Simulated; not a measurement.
**Charge state −1 of V_N in GaN (F-43m)**

One charge state (−1) of a vacancy in GaN (F-43m), run in a cell of 54 host atoms with 1 N taken out.

Main program and level: unnamed code; plane-wave PAW DFT, r2SCAN and PBEsol; relaxation and single points of a defect supercell at fixed charge in a uniform background.

### 1. Starting point

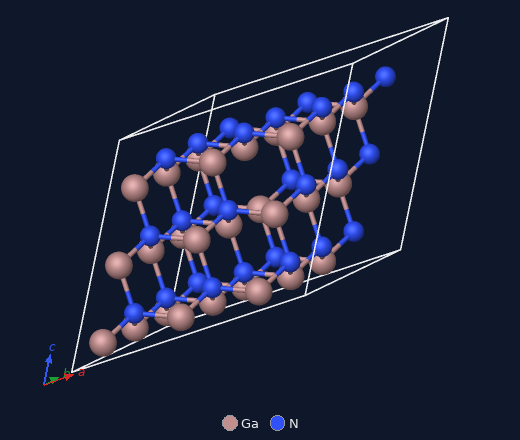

The starting structure, seen slightly off an axis (gallium pink, nitrogen blue).

The cell holds 53 atoms: 27 Ga and 26 N. Cell: a = 9.542 Å, b = 9.542 Å, c = 9.542 Å, α = 60.0°, β = 60.0°, γ = 60.0°. It derives from GaN (space group F-43m). Nearest the centre at fractional (0.417, 0.417, 0.417): Ga28 at 1.95 Å, Ga32 at 1.95 Å, Ga44 at 1.95 Å, Ga27 at 1.95 Å, N45 at 3.18 Å, N33 at 3.18 Å, N29 at 3.18 Å, N16 at 3.18 Å. The cell carries charge −1.

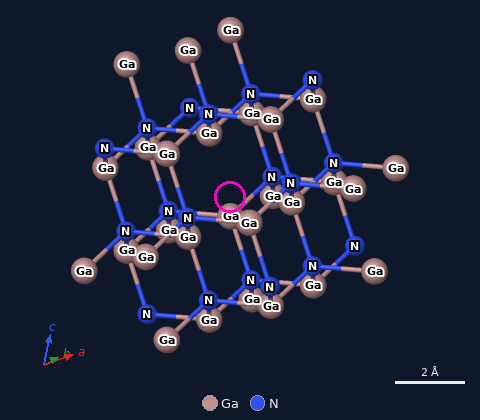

The atoms within 5 Å of the centre. A ring marks the centre wherever it is empty.

Structure file:

```xyz
53
Lattice="0.0000 6.7473 6.7473 6.7473 0.0000 6.7473 6.7473 6.7473 0.0000" Properties=species:S:1:pos:R:3 pbc="T T T"
Ga    0.0000    0.0000    0.0000
N     1.1245    1.1245    1.1245
Ga    2.2491    2.2491    0.0000
N     3.3736    3.3736    1.1245
Ga    4.4982    4.4982    0.0000
N     5.6227    5.6227    1.1245
Ga    2.2491    0.0000    2.2491
N     3.3736    1.1245    3.3736
Ga    4.4982    2.2491    2.2491
N     5.6227    3.3736    3.3736
Ga    6.7473    4.4982    2.2491
N     7.8718    5.6227    3.3736
Ga    4.4982    0.0000    4.4982
N     5.6227    1.1245    5.6227
Ga    6.7473    2.2491    4.4982
N     7.8718    3.3736    5.6227
Ga    8.9964    4.4982    4.4982
N    10.1209    5.6227    5.6227
Ga    0.0000    2.2491    2.2491
N     1.1245    3.3736    3.3736
Ga    2.2491    4.4982    2.2491
N     3.3736    5.6227    3.3736
Ga    4.4982    6.7473    2.2491
N     5.6227    7.8718    3.3736
Ga    2.2491    2.2491    4.4982
N     3.3736    3.3736    5.6227
Ga    4.4982    4.4982    4.4982
Ga    6.7473    6.7473    4.4982
N     7.8718    7.8718    5.6227
Ga    4.4982    2.2491    6.7473
N     5.6227    3.3736    7.8718
Ga    6.7473    4.4982    6.7473
N     7.8718    5.6227    7.8718
Ga    8.9964    6.7473    6.7473
N    10.1209    7.8718    7.8718
Ga    0.0000    4.4982    4.4982
N     1.1245    5.6227    5.6227
Ga    2.2491    6.7473    4.4982
N     3.3736    7.8718    5.6227
Ga    4.4982    8.9964    4.4982
N     5.6227   10.1209    5.6227
Ga    2.2491    4.4982    6.7473
N     3.3736    5.6227    7.8718
Ga    4.4982    6.7473    6.7473
N     5.6227    7.8718    7.8718
Ga    6.7473    8.9964    6.7473
N     7.8718   10.1209    7.8718
Ga    4.4982    4.4982    8.9964
N     5.6227    5.6227   10.1209
Ga    6.7473    6.7473    8.9964
N     7.8718    7.8718   10.1209
Ga    8.9964    8.9964    8.9964
N    10.1209   10.1209   10.1209
```

Known beforehand: the electronic dielectric constant, 6.00, and the static one, 10.56, computed on the host (DFPT, PBEsol, on the r2SCAN cell), and a cell off the functional's own equilibrium shifts the ionic part.

The cell's shortest repeat is 9.5 Å.

### 2. Relaxation, r2SCAN

Each atom starts 0.05 Å or so off its site in a random direction: a symmetric start keeps its symmetry, and would miss off-centre moves and Jahn–Teller distortions. Forces are taken on a 2×2×2 shifted mesh. The cell holds 1 electron more than the neutral one, with a uniform background that keeps it neutral on the whole.

The input, qm1.relax/input.yaml:

```yaml
crystal:
  lattice:
    - [0.0, 6.74729083, 6.74729083]
    - [6.74729083, 0.0, 6.74729083]
    - [6.74729083, 6.74729083, 0.0]
  atoms:
    - { symbol: Ga, position: [0.0, 0.0, 0.0] }
    - { symbol: "N", position: [0.08333333, 0.08333333, 0.08333333] }
    - { symbol: Ga, position: [0.0, 0.0, 0.33333333] }
    - { symbol: "N", position: [0.08333333, 0.08333333, 0.41666667] }
    - { symbol: Ga, position: [0.0, 0.0, 0.66666667] }
    - { symbol: "N", position: [0.08333333, 0.08333333, 0.75] }
    - { symbol: Ga, position: [0.0, 0.33333333, 0.0] }
    - { symbol: "N", position: [0.08333333, 0.41666667, 0.08333333] }
    - { symbol: Ga, position: [0.0, 0.33333333, 0.33333333] }
    - { symbol: "N", position: [0.08333333, 0.41666667, 0.41666667] }
    - { symbol: Ga, position: [0.0, 0.33333333, 0.66666667] }
    - { symbol: "N", position: [0.08333333, 0.41666667, 0.75] }
    - { symbol: Ga, position: [0.0, 0.66666667, 0.0] }
    - { symbol: "N", position: [0.08333333, 0.75, 0.08333333] }
    - { symbol: Ga, position: [0.0, 0.66666667, 0.33333333] }
    - { symbol: "N", position: [0.08333333, 0.75, 0.41666667] }
    - { symbol: Ga, position: [0.0, 0.66666667, 0.66666667] }
    - { symbol: "N", position: [0.08333333, 0.75, 0.75] }
    - { symbol: Ga, position: [0.33333333, 0.0, 0.0] }
    - { symbol: "N", position: [0.41666667, 0.08333333, 0.08333333] }
    - { symbol: Ga, position: [0.33333333, 0.0, 0.33333333] }
    - { symbol: "N", position: [0.41666667, 0.08333333, 0.41666667] }
    - { symbol: Ga, position: [0.33333333, 0.0, 0.66666667] }
    - { symbol: "N", position: [0.41666667, 0.08333333, 0.75] }
    - { symbol: Ga, position: [0.33333333, 0.33333333, 0.0] }
    - { symbol: "N", position: [0.41666667, 0.41666667, 0.08333333] }
    - { symbol: Ga, position: [0.33333333, 0.33333333, 0.33333333] }
    - { symbol: Ga, position: [0.33333333, 0.33333333, 0.66666667] }
    - { symbol: "N", position: [0.41666667, 0.41666667, 0.75] }
    - { symbol: Ga, position: [0.33333333, 0.66666667, 0.0] }
    - { symbol: "N", position: [0.41666667, 0.75, 0.08333333] }
    - { symbol: Ga, position: [0.33333333, 0.66666667, 0.33333333] }
    - { symbol: "N", position: [0.41666667, 0.75, 0.41666667] }
    - { symbol: Ga, position: [0.33333333, 0.66666667, 0.66666667] }
    - { symbol: "N", position: [0.41666667, 0.75, 0.75] }
    - { symbol: Ga, position: [0.66666667, 0.0, 0.0] }
    - { symbol: "N", position: [0.75, 0.08333333, 0.08333333] }
    - { symbol: Ga, position: [0.66666667, 0.0, 0.33333333] }
    - { symbol: "N", position: [0.75, 0.08333333, 0.41666667] }
    - { symbol: Ga, position: [0.66666667, 0.0, 0.66666667] }
    - { symbol: "N", position: [0.75, 0.08333333, 0.75] }
    - { symbol: Ga, position: [0.66666667, 0.33333333, 0.0] }
    - { symbol: "N", position: [0.75, 0.41666667, 0.08333333] }
    - { symbol: Ga, position: [0.66666667, 0.33333333, 0.33333333] }
    - { symbol: "N", position: [0.75, 0.41666667, 0.41666667] }
    - { symbol: Ga, position: [0.66666667, 0.33333333, 0.66666667] }
    - { symbol: "N", position: [0.75, 0.41666667, 0.75] }
    - { symbol: Ga, position: [0.66666667, 0.66666667, 0.0] }
    - { symbol: "N", position: [0.75, 0.75, 0.08333333] }
    - { symbol: Ga, position: [0.66666667, 0.66666667, 0.33333333] }
    - { symbol: "N", position: [0.75, 0.75, 0.41666667] }
    - { symbol: Ga, position: [0.66666667, 0.66666667, 0.66666667] }
    - { symbol: "N", position: [0.75, 0.75, 0.75] }
  host:
    repeats: [3, 3, 3]
    atoms:
      - { symbol: Ga, position: [0.0, 0.0, 0.0] }
      - { symbol: "N", position: [0.25, 0.25, 0.25] }
total_charge: -1
basis:
  ecutwfc: 500
  xc_grid: 2
hamiltonian:
  xc: r2scan
  pseudopotentials: { kind: paw, paw: { folder: soft_1 } }
kpoints:
  mp_grid: { grid: [2, 2, 2], shift: [0.5, 0.5, 0.5] }
scf:
  occupations: { method: fixed }
  max_iter: 60
output:
  forces: true
  charged_corrections:
    epsilon: 6.0
    static_epsilon: 10.56
    defect_position: [0.416667, 0.416667, 0.416667]
relax:
  f_tol: 0.02
  max_steps: 80
  random_displacement: { amplitude: 0.05, seed: 997 }
checkpoint:
  write: "../qm1.relax.run"
  compress: false
  write_wavefunctions: true
  write_every: 100000
```

On the command line:

```bash
$ dft run input.yaml --threads 4 --pin off --max-ram 15073MiB --backend cpu --events-out ev --progress --plain --runs-dir out
```

Numbers of over 12 decimals in the logs are rounded to 6 here.

Output:

```text
[... repeated set-up lines and file paths are left out, and long positions are rounded to six places ...]
Engine: dft, x86_64-unknown-linux-gnu
Pseudopotentials: kind: paw
Pseudopotential: Ga, paw, valence charge 13, recommended cutoff 500 eV (meta_gga), soft_1/Ga.paw
Pseudopotential: N, paw, valence charge 5, recommended cutoff 500 eV (meta_gga), soft_1/N.paw
Functional definition: r2SCAN
  parameter k0 = 0.174
  parameter k1 = 0.065
  parameter a1 = 4.9479
  exchange = r2scan_x(k0 = k0, k1 = k1, a1 = a1)
  correlation = r2scan_c
Crystal: 53 atoms, lattice volume = 614.353 Å³
Basis set: ecut = 500 eV, 15593 PW (Γ), exchange–correlation on 144×144×144 points (8 copies of the dense FFT grid, shifted against one another)
Bands: 294, of which v1, the nominal top of the filled ones, is band 241 counted from 1 (240 counted from 0)
Symmetry: 1 space group operations
k-points: 4 of 8 (time reversal used)
Non-local potential: Ga, projectors of the file, l = 0: 2, l = 1: 2, l = 2: 3, l = 3: 1
Non-local potential: N, projectors of the file, l = 0: 2, l = 1: 2, l = 2: 1
PAW form: soft (Blöchl's): semilocal exchange-correlation on the pseudo side does not see the compensation charge
PAW frozen core: Ga, regenerated for the run's functional (the file was generated under x = pbe(κ = 0.804, μ = 0.219515), c = pbe(β = 0.066725))
PAW frozen core: N, regenerated for the run's functional (the file was generated under x = pbe(κ = 0.804, μ = 0.219515), c = pbe(β = 0.066725))
PAW one-centre angular grid: Ga, 590 points (default); XC on 160 Gauss nodes
PAW one-centre angular grid: N, 302 points (default); XC on 160 Gauss nodes
Initial density: superposition of atomic densities (chi_scale 0.1, normalization cell, long waves kept (reshape's long-wave potential 0.23 eV rms))
Initial wavefunctions: pseudopotential atomic-orbital guess
Functional: x = r2scan, c = r2scan; τ floored in thin density (d = 2e-4 eV/Å³)
SCF iter   1: F=—  HF=-112369.626272 eV  |F-HF|=—  |Δ(HF+E_count)|=         —  Δρ=1.06e-1  dr2=5.95e1  dr2_τ=7.35e0  ethr=3.10e-3  ⟨swp⟩=4.0  Hψ=3117  notcnv=0  defer=196
preconditioner: auto → Resta (q_TF=auto, 2.620 Å⁻¹)  ε∞=4.5  [insulator: Δε(μ)=0.354 eV  Ē_g=17.535 eV  n_scr=168 (ndim 8)  ℏωp=32.9 eV  f_vac=0.000  ε∞_Penn≈4.5]
SCF iter   2: F=—  HF=-112358.432841 eV  |F-HF|=—  |Δ(HF+E_count)|=    1.12e1  Δρ=4.82e-2  dr2=8.44e0  dr2_τ=9.31e-1  ethr=3.10e-3  ⟨swp⟩=2.2  Hψ=2275  notcnv=0  defer=203
SCF iter   3: F=—  HF=-112359.559209 eV  |F-HF|=—  |Δ(HF+E_count)|=    1.13e0  Δρ=1.71e-2  dr2=1.37e0  dr2_τ=9.48e-2  ethr=1.75e-3  ⟨swp⟩=2.0  Hψ=999  notcnv=0  defer=203
SCF iter   4: F=—  HF=-112359.547476 eV  |F-HF|=—  |Δ(HF+E_count)|=   1.17e-2  Δρ=3.01e-3  dr2=5.08e-2  dr2_τ=2.89e-3  ethr=2.84e-4  ⟨swp⟩=2.5  Hψ=1824  notcnv=0  defer=204
SCF iter   5: F=—  HF=-112359.568118 eV  |F-HF|=—  |Δ(HF+E_count)|=   2.06e-2  Δρ=2.31e-3  dr2=1.66e-2  dr2_τ=5.07e-4  ethr=1.05e-5  ⟨swp⟩=2.2  Hψ=1954  notcnv=0  defer=204
SCF iter   6: F=—  HF=-112359.561525 eV  |F-HF|=—  |Δ(HF+E_count)|=   6.59e-3  Δρ=3.12e-4  dr2=6.42e-4  dr2_τ=1.84e-5  ethr=3.44e-6  ⟨swp⟩=2.0  Hψ=2032  notcnv=0  defer=204
SCF iter   7: F=—  HF=-112359.561571 eV  |F-HF|=—  |Δ(HF+E_count)|=   4.59e-5  Δρ=1.20e-4  dr2=7.90e-5  dr2_τ=1.17e-5  ethr=1.33e-7  ⟨swp⟩=2.0  Hψ=1943  notcnv=0  defer=194
SCF iter   8: F=—  HF=-112359.561588 eV  |F-HF|=—  |Δ(HF+E_count)|=   1.74e-5  Δρ=5.15e-5  dr2=1.28e-5  dr2_τ=1.78e-6  ethr=2.07e-9  ⟨swp⟩=4.0  Hψ=3978  notcnv=0
SCF iter   9: F=-112359.561593 eV  HF=-112359.561594 eV  |F-HF|=2.64e-7  |Δ(HF+E_count)|=   5.81e-6  Δρ=1.40e-5  dr2=1.27e-6  dr2_τ=7.18e-8  ethr=2.07e-9  ⟨swp⟩=4.0  Hψ=3171  notcnv=0
SCF 1 converged in 9 iterations: F = -112359.561593 eV  dr2 = 1.27e-6
  greatest PAW one-centre occupation: 0.994 electrons in one spin orbital (limit 2), on the Ga atom at site 35 (counted from 0), in its partial waves of l = 2
relax step   1: F+E_penalty+E_count = -112359.56159343 eV  Δ(F+E_penalty+E_count) = +0.000e0 eV  max|allowed force component| = 1.568e0 eV/Å  Δτ_max = 0.0000 Å  (9 SCF iters, dr2 threshold 1.00e-5 eV, accepted)
[... the SCF cycles and remarks between the steps are left out from here to the last step ...]
relax step   2: F+E_penalty+E_count = -112360.71500858 eV  Δ(F+E_penalty+E_count) = -1.153e0 eV  max|allowed force component| = 8.866e-1 eV/Å  Δτ_max = 0.1328 Å  (6 SCF iters, dr2 threshold 1.00e-4 eV, accepted)
relax step   3: F+E_penalty+E_count = -112361.09470726 eV  Δ(F+E_penalty+E_count) = -3.797e-1 eV  max|allowed force component| = 9.324e-2 eV/Å  Δτ_max = 0.0409 Å  (6 SCF iters, dr2 threshold 4.91e-5 eV, accepted)
relax step   4: F+E_penalty+E_count = -112361.07765595 eV  Δ(F+E_penalty+E_count) = +1.705e-2 eV  max|allowed force component| = 2.426e-1 eV/Å  Δτ_max = 0.0772 Å  (8 SCF iters, dr2 threshold 5.43e-7 eV, rejected (line search))
relax step   5: F+E_penalty+E_count = -112361.09584698 eV  Δ(F+E_penalty+E_count) = -1.140e-3 eV  max|allowed force component| = 8.042e-2 eV/Å  Δτ_max = 0.0386 Å  (8 SCF iters, accepted)
relax step   6: F+E_penalty+E_count = -112361.09373275 eV  Δ(F+E_penalty+E_count) = +2.114e-3 eV  max|allowed force component| = 8.440e-2 eV/Å  Δτ_max = 0.0342 Å  (7 SCF iters, dr2 threshold 4.04e-7 eV, rejected (line search))
relax step   7: F+E_penalty+E_count = -112361.09906903 eV  Δ(F+E_penalty+E_count) = -3.222e-3 eV  max|allowed force component| = 1.923e-2 eV/Å  Δτ_max = 0.0167 Å  (7 SCF iters, accepted)
relax step   8: F+E_penalty+E_count = -112361.09940844 eV  Δ(F+E_penalty+E_count) = -3.394e-4 eV  max|allowed force component| = 2.880e-2 eV/Å  Δτ_max = 0.0044 Å  (6 SCF iters, accepted)
relax step   9: F+E_penalty+E_count = -112361.09994579 eV  Δ(F+E_penalty+E_count) = -5.373e-4 eV  max|allowed force component| = 3.523e-2 eV/Å  Δτ_max = 0.0047 Å  (6 SCF iters, accepted)
relax step  10: F+E_penalty+E_count = -112361.10455912 eV  Δ(F+E_penalty+E_count) = -4.613e-3 eV  max|allowed force component| = 6.365e-2 eV/Å  Δτ_max = 0.0199 Å  (7 SCF iters, dr2 threshold 1.24e-6 eV, accepted)
relax step  11: F+E_penalty+E_count = -112361.12640535 eV  Δ(F+E_penalty+E_count) = -2.185e-2 eV  max|allowed force component| = 1.456e-1 eV/Å  Δτ_max = 0.0353 Å  (7 SCF iters, dr2 threshold 4.05e-6 eV, accepted)
relax step  12: F+E_penalty+E_count = -112361.21062212 eV  Δ(F+E_penalty+E_count) = -8.422e-2 eV  max|allowed force component| = 3.216e-1 eV/Å  Δτ_max = 0.0608 Å  (6 SCF iters, dr2 threshold 2.12e-5 eV, accepted)
relax step  13: F+E_penalty+E_count = -112361.23324609 eV  Δ(F+E_penalty+E_count) = -2.262e-2 eV  max|allowed force component| = 4.410e-1 eV/Å  Δτ_max = 0.1532 Å  (6 SCF iters, dr2 threshold 1.00e-4 eV, accepted)
relax step  14: F+E_penalty+E_count = -112361.34071862 eV  Δ(F+E_penalty+E_count) = -1.075e-1 eV  max|allowed force component| = 1.405e-1 eV/Å  Δτ_max = 0.0602 Å  (6 SCF iters, dr2 threshold 1.00e-4 eV, accepted)
relax step  15: F+E_penalty+E_count = -112361.34982873 eV  Δ(F+E_penalty+E_count) = -9.110e-3 eV  max|allowed force component| = 3.190e-2 eV/Å  Δτ_max = 0.0242 Å  (6 SCF iters, dr2 threshold 2.00e-6 eV, accepted)
SCF iter   1: F=—  HF=-112361.349393 eV  |F-HF|=—  |Δ(HF+E_count)|=         —  Δρ=5.26e-4  dr2=7.78e-4  dr2_τ=1.86e-3  ethr=1.70e-6  ⟨swp⟩=4.5  Hψ=2682  notcnv=0  defer=204
SCF iter   2: F=—  HF=-112361.350203 eV  |F-HF|=—  |Δ(HF+E_count)|=   8.10e-4  Δρ=2.72e-4  dr2=1.64e-4  dr2_τ=2.70e-6  ethr=1.62e-7  ⟨swp⟩=2.0  Hψ=2256  notcnv=0  defer=204
SCF iter   3: F=—  HF=-112361.350218 eV  |F-HF|=—  |Δ(HF+E_count)|=   1.43e-5  Δρ=5.13e-5  dr2=1.32e-5  dr2_τ=1.19e-6  ethr=3.41e-8  ⟨swp⟩=2.0  Hψ=1855  notcnv=0  defer=197
SCF iter   4: F=—  HF=-112361.350192 eV  |F-HF|=—  |Δ(HF+E_count)|=   2.52e-5  Δρ=2.44e-5  dr2=3.24e-6  dr2_τ=5.29e-7  ethr=2.74e-9  ⟨swp⟩=2.0  Hψ=1938  notcnv=0  defer=196
SCF iter   5: F=—  HF=-112361.350192 eV  |F-HF|=—  |Δ(HF+E_count)|=   6.43e-8  Δρ=8.24e-6  dr2=3.52e-7  dr2_τ=2.44e-8  ethr=6.73e-10  ⟨swp⟩=2.0  Hψ=1913  notcnv=0  defer=196
SCF iter   6: F=-112361.350192 eV  HF=-112361.350192 eV  |F-HF|=6.48e-9  |Δ(HF+E_count)|=   7.81e-8  Δρ=2.10e-6  dr2=2.43e-8  dr2_τ=2.43e-9  ethr=2.07e-11  ⟨swp⟩=4.0  Hψ=3584  notcnv=0
SCF 16 converged in 6 iterations: F = -112361.350192 eV  dr2 = 2.43e-8
relax step  16: F+E_penalty+E_count = -112361.35019241 eV  Δ(F+E_penalty+E_count) = -3.637e-4 eV  max|allowed force component| = 1.614e-2 eV/Å  Δτ_max = 0.0063 Å  (6 SCF iters, accepted)
NSCF: frozen V_eff on 4 k-points
the band table was solved once a step of the walk had ended and its energy, with any forces and stress, was formed, with the checks that follow a solve (4604 applications of the Hamiltonian). They found nothing against the state; [...]
iter 1 solved again at ethr=5.08e-12 eV; its pass at ethr=3.10e-3 eV (dr2=2.45e-8 eV) is discarded
SCF iter   1: F=—  HF=-112361.350192 eV  |F-HF|=—  |Δ(HF+E_count)|=         —  Δρ=2.10e-6  dr2=2.43e-8  dr2_τ=2.43e-9  ethr=5.08e-12  ⟨swp⟩=1.0  Hψ=3276  notcnv=0
SCF iter   2: F=-112361.350192 eV  HF=-112361.350192 eV  |F-HF|=4.26e-9  |Δ(HF+E_count)|=   2.55e-9  Δρ=1.03e-6  dr2=5.70e-9  dr2_τ=4.11e-10  ethr=5.05e-12  ⟨swp⟩=3.2  Hψ=3117  notcnv=0
SCF 17 converged in 2 iterations: F = -112361.350192 eV  dr2 = 5.70e-9
NSCF: frozen V_eff on 4 k-points
the band table was solved once a step of the walk had ended and its energy, with any forces and stress, was formed, with the checks that follow a solve (3512 applications of the Hamiltonian). They found nothing against the state; [...]
SCF converged after 2 iterations
Free energy (F): -112361.350192 eV
Harris-Foulkes:  -112361.350192 eV  (|F-HF|=4.26e-9)
Internal energy: -112361.350192 eV  (E = F + TS)
E sigma→0 (E₀):  -112361.350192 eV
Fermi energy:    11.526568 eV
--- Per-component energies (eV) ---
  E_band       = -472.096319
  E_kinetic    = 6372.973287
  E_local      = -38187.879949  (includes V_loc(G=0)·N_el)
  E_nonlocal   = -1474.421858
  E_hartree    = 24242.486274
  E_xc         = -3078.578423
  E_vxc        = -3711.273348  (∫ρ·V_xc dr)
  E_paw        = -57673.559271  (= ΣΔE_a)
  E_vpaw       = -12159.136969  (= ΣTr[D̂ρ^β])
  E_aug_tail   = 0.000580  (compensation charges beyond the density's cutoff)
  E_vtau       = 202.669919  (kinetic-family band-sum trace: ∫τ·v_τ [+ j·A + Jᵃ·Aᵃ] dr)
  E_ewald      = -42543.969384
  E_core_change = -18.401449  (= ΣΔE_core)
  E_smearing   = -0.000000  (= −TS)
  E_closure    = 0.000000  (closes the sum)
  E_deformation_potential = -17.908524  (in the stress; not in F)
  Σ components = -112361.350192   (vs F -112361.350192, Δ=0.00e0)
--- Forces (eV/Å), atoms counted from 1 ---
  atom   1  Ga    -0.00097822     0.00074845     0.00128031
  atom   2  N      0.00325940     0.00034335    -0.00214438
  [... 9 atoms left out ...]
  atom  12  N      0.01550617    -0.00298593    -0.00476785
  [... 3 atoms left out ...]
  atom  16  N     -0.00581206     0.00919399     0.00806395
  [... 10 atoms left out ...]
  atom  27  Ga     0.00276206     0.00611371    -0.01146050
  atom  28  Ga    -0.00883689     0.00141419    -0.01615986
  atom  29  N     -0.00361959    -0.01068819    -0.00496264
  [... 2 atoms left out ...]
  atom  32  Ga    -0.00972906    -0.00198646     0.01417144
  atom  33  N      0.00331308     0.00058291    -0.00467458
  [... 5 atoms left out ...]
  atom  39  N      0.00916709    -0.00946199     0.00448175
  [... 4 atoms left out ...]
  atom  44  Ga    -0.00000937    -0.00167001     0.01460660
  atom  45  N      0.00224117    -0.00387011    -0.00105558
  [... 8 atoms left out ...]
  max |Σ_I F_I| component: 1.36e-3 eV/Å
--- Charged-cell corrections in eV (Makov–Payne, q = -1.000 e, ε = 10.560) ---
  F (periodic)     = -112361.350192  (uncorrected; the corrections below are reported, never added to it)
  E_corr1          = +0.231646  (monopole, q²α_M/2εL)
  F Makov-Payne    = -112361.118546  (F + E_corr1; no measured alignment; for a localised charge, not one spread in a band: unchecked)
  no potential alignment in this run, which stands beside a crystal: run the host's input off dft write-host-input, and read the two finished runs by dft place-levels (neither reads a slab, a wire or a sheet, whose cell leaves a vacuum)
--- Band table (eV) ---
  k-point 0: bands = ["-7.3504", "-6.8946", "-6.7203", "-6.7133", [... 286 left out ...] "18.6223", "18.7884", "19.0751", "19.1891"]
  k-point 1: bands = ["-7.1746", "-7.0137", "-6.8786", "-6.7680", [... 286 left out ...] "18.3997", "18.6797", "18.7823", "18.8554"]
  [... further k-points left out ...]
--- Relaxed structure (16 steps of the walk, 14 accepted, 0 SCFs on fresh bases) ---
  F+E_penalty+E_count = -112361.35019241 eV   max|allowed force component| = 1.614e-2 eV/Å
  atoms:
    - { symbol: Ga, position: [-0.000266, 0.001098, -0.000158] }
    - { symbol: N, position: [0.083262, 0.084077, 0.083316] }
    [... 9 atoms left out ...]
    - { symbol: N, position: [0.099528, 0.412016, 0.743950] }
    [... 3 atoms left out ...]
    - { symbol: N, position: [0.075424, 0.753754, 0.417848] }
    [... 10 atoms left out ...]
    - { symbol: Ga, position: [0.325158, 0.368669, 0.325106] }
    - { symbol: Ga, position: [0.368641, 0.325721, 0.648127] }
    - { symbol: N, position: [0.420439, 0.417862, 0.753848] }
    [... 2 atoms left out ...]
    - { symbol: Ga, position: [0.325236, 0.647858, 0.325760] }
    - { symbol: N, position: [0.411995, 0.743970, 0.412101] }
    [... 5 atoms left out ...]
    - { symbol: N, position: [0.753754, 0.075438, 0.420597] }
    [... 4 atoms left out ...]
    - { symbol: Ga, position: [0.647991, 0.325358, 0.368903] }
    - { symbol: N, position: [0.753686, 0.417755, 0.420531] }
    [... 8 atoms left out ...]
```

Elapsed: 9.5 min, on 4 threads of Intel Xeon 6975P-C (Granite Rapids), shared host; peak memory 5.2 GiB.

(Continued in part 2 of 2.)

[Logs are printed without paths, hosts, clocks, repeated set-up lines and the standing remarks that a program may print on its own settings, such as how far it seeks lower states.]

[Hosts, paths, dates, database ids (printed as entryN), source tags and the programs' standing remarks are cut or masked in the printed files.]

[A defect's name tells the site on which it was built; relaxed atoms can leave that site.]

[For some hosts the program warned that the k-mesh of the response run may be too coarse for force constants and the static dielectric constant; such warnings are not shown here.]
